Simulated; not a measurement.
# AlSiH (triplet): trial inputs and their diagnosis at scale of all distances = 1.992

2 inputs are run for AlSiH (triplet) as typed; the log has to tell whether the result can be used and what must change.

Program: an electronic-structure code, Gaussian basis. Level of theory: the settings change from run to run. These are calculated values, not measurements.

16 further runs of the same task are left out: 15 that didn't finish, 1 set aside as unsound or not needed.

## 1. What is computed

The geometry derives from a PBE0/def2-TZVP stationary point (not a proven minimum). All distances are scaled together.

3 atoms, charge 0, spin multiplicity 3.

Atoms are counted from 1 here; the program's logs count them from 0.

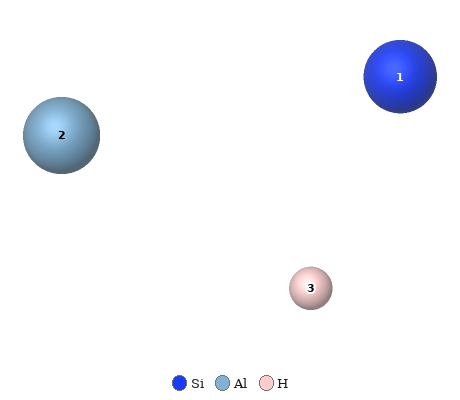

The structure; silicon blue, aluminium light blue, hydrogen pink; atoms are numbered from 1 in the order of the file.

## 2. Try 1

Contents of in.yaml:

```yaml
crystal:
  periodic: [false, false, false]
  atoms:
    - {symbol: Si, position_ang: [0.000000, -0.071635, 2.321501]}
    - {symbol: Al, position_ang: [0.000000, -0.023492, -2.439959]}
    - {symbol: H, position_ang: [0.000000, 2.624904, 0.628339]}
basis:
  gaussian: {orbitals: 6-31G}
magnetization: {spin_polarized: false, initial_magnetization: 2}
correlation: {method: sc_nevpt2, electrons: valence, active_space: {window: {electrons: 4, orbitals: 4}, states: [{multiplicity: 3, irrep: 12, weights: [1]}]}}
scf: {lower_state_search: off}
```

The run is started by

```
> dft run in.yaml --threads 1 --pin off --events-out ev --progress --plain --max-ram 2393MiB
```

Log:

```text
Functional definition: HF
  name "HF"
  cite "Fock, Z. Phys. 61, 126 (1930) doi:10.1007/BF01340294"
  parent pbe
  exchange = exact_x
  correlation = 0
these checks for a lower state are left out or cut short: stability, starts, cluster_reference, orbital_swaps, neighbouring_geometries, increment
the irreps are read with x along [0.000, 1.000, 0.000], y along [0.000, 0.000, 1.000] and z along [1.000, 0.000, 0.000] of the geometry given
542 factors; integrals over basis functions are off by at most 1.0e-7 eV
mean field evaluation 1: about -14451.5281 eV, gradient 9.1e0 eV
mean field evaluation 2: about -14451.5287 eV, gradient 9.1e0 eV
mean field evaluation 4: about -14452.0565 eV, gradient 6.6e0 eV
mean field evaluation 8: about -14452.4921 eV, gradient 1.5e0 eV
mean field evaluation 16: about -14452.6672 eV, gradient 2.4e-5 eV
mean field -14452.66719699 eV, -531.1257231196 hartree, gradient 1.6e-6 eV, S^2 2.000000; 0 other end points of the search recorded, 0 dependent functions left out
reference -14452.66719699 eV, -531.1257231196 hartree; 15, 13 occupied and 13, 15 virtual orbitals, 542 factors
Error: the irrep 12 is not accepted for these orbitals, which take A', A'', or 1 to 2
```

Run time: 0.27 s. Hardware: 1 thread of Intel Xeon Platinum 8488C, shared host.

Diagnosis: The run stopped with an error. The symmetry label isn't in the molecule's group. Cure: name an irrep that the log lists.

## 3. Try 2

Contents of in.yaml:

```yaml
crystal:
  periodic: [false, false, false]
  atoms:
    - {symbol: Si, position_ang: [0.000000, -0.071635, 2.321501]}
    - {symbol: Al, position_ang: [0.000000, -0.023492, -2.439959]}
    - {symbol: H, position_ang: [0.000000, 2.624904, 0.628339]}
basis:
  gaussian: {orbitals: def2-TZVPP, point_charges: [{charge: -0.50, position_ang: [4.824, 0.824, 0.385]}]}
magnetization: {spin_polarized: false, initial_magnetization: 2}
correlation: {method: ccsdtq, electrons: all}
scf: {omitted_lower_state_checks: [cluster_reference]}
output: {forces: true}
```

The command is unchanged.

Log:

```text
Functional definition: HF
  name "HF"
  cite "Fock, Z. Phys. 61, 126 (1930) doi:10.1007/BF01340294"
  parent pbe
  exchange = exact_x
  correlation = 0
these checks for a lower state are left out or cut short: cluster_reference
1012 factors; integrals over basis functions are off by at most 1.8e-7 eV
mean field evaluation 1: about -14452.8264 eV, gradient 9.5e0 eV
mean field evaluation 2: about -14452.8301 eV, gradient 9.5e0 eV
mean field evaluation 4: about -14453.3604 eV, gradient 7.1e0 eV
mean field evaluation 8: about -14453.8413 eV, gradient 1.3e0 eV
mean field evaluation 16: about -14453.9227 eV, gradient 9.2e-6 eV
mean field evaluation 32: about -14452.8523 eV, gradient 4.1e0 eV
mean field evaluation 64: about -14453.2523 eV, gradient 6.0e-1 eV
mean field evaluation 96: about -14453.6740 eV, gradient 3.5e-1 eV
mean field evaluation 128: about -14453.3368 eV, gradient 9.6e-1 eV
mean field evaluation 160: about -14453.4586 eV, gradient 4.2e0 eV
mean field -14453.92270086 eV, -531.1718620360 hartree, gradient 6.0e-6 eV, S^2 2.000000; 10 other end points of the search recorded, 0 dependent functions left out
reference -14453.92270086 eV, -531.1718620360 hartree; 15, 13 occupied and 83, 85 virtual orbitals, 1012 factors
```

It took 99 s on 1 thread of Intel Xeon Platinum 8488C, shared host.

Diagnosis: The run was cut at its time limit. The job is too large for the time given. Cure: a smaller basis or space, or a lower level; a longer limit helps only where the log shows it near its end.

## 4. How the runs ended

| try | level | ended | cause | time |
| --- | --- | --- | --- | --- |
| 1 | NEVPT2(4,4)/6-31G | stopped by an error | the symmetry label isn't in the molecule's group | 0.27 s |
| 2 | CCSDTQ on ROHF/def2-TZVPP | cut at its time limit | the job is too large for the time given | 99 s |

1 stopped by an error, 1 cut at its time limit.
